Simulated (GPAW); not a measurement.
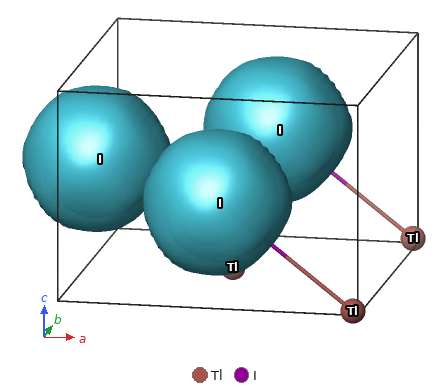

The picture shows: TlI. Isosurface of the electron localisation function at 0.7 (cyan), seen slightly off an axis. Core shells and regions of very low density are left out. Sticks mark near contacts.

Space group P1; computed pressure about −7 GPa in this cell.

The calculation used Kohn-Sham DFT of a periodic cell, RPBE with D3(BJ), spin-orbit coupling, GPAW PAW data sets (gpaw-data 1.2.1) in GPAW.

```yaml
crystal:
  lattice:
    - [4.19800, -4.19800, 0.00000]
    - [4.19800, 4.19800, 0.00000]
    - [0.00000, 0.00000, 4.19800]
  atoms:
    - { symbol: Tl, position: [0.98369, 0.00000, 0.02037] }
    - { symbol: Tl, position: [0.48369, 0.50000, 0.02037] }
    - { symbol: I, position: [0.54077, 0.00095, 0.50450] }
    - { symbol: I, position: [0.04077, 0.50095, 0.50450] }
```

Identify the bonds, lone pairs and shells in this picture.

The surface consists of two regions wrapped around I (the valence shell of each), counted in one cell of 4 atoms. Any copies at cell faces, edges or corners count once.

Values along the shortest contacts:
Tl–I (3.32 Å): the ELF is about 0.25 at the midpoint. Tl–I (3.41 Å): the ELF peaks at about 0.75 in the valence shell of I, 1.2 Å from its nucleus, and drops to about 0.15 between the two atoms.

The RPBE+D3(BJ) band structure with spin-orbit coupling behind this (2 atoms in its input) took 91 s (wall time) on one thread of Intel Xeon Platinum 8259CL (Skylake/Cascade Lake). The host was shared with other jobs.
